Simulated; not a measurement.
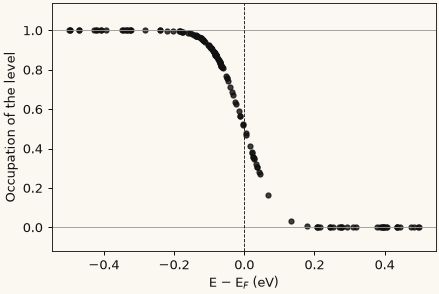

Occupations of the one-electron levels of the k mesh against their energy, from a run on PrTl, space group Pm-3m (No. 221), 2 atoms in the cell, with the program.

### Name the smearing function and its width.

Gaussian smearing with a width of 0.1 eV. The occupations stay between 0 and 1 and die off fast, as an error function; the slope at the Fermi level is 1/(√π × width).

The run behind this (2 atoms in its input) took 34 s of wall time on one thread (processor not recorded). The program was a development build.
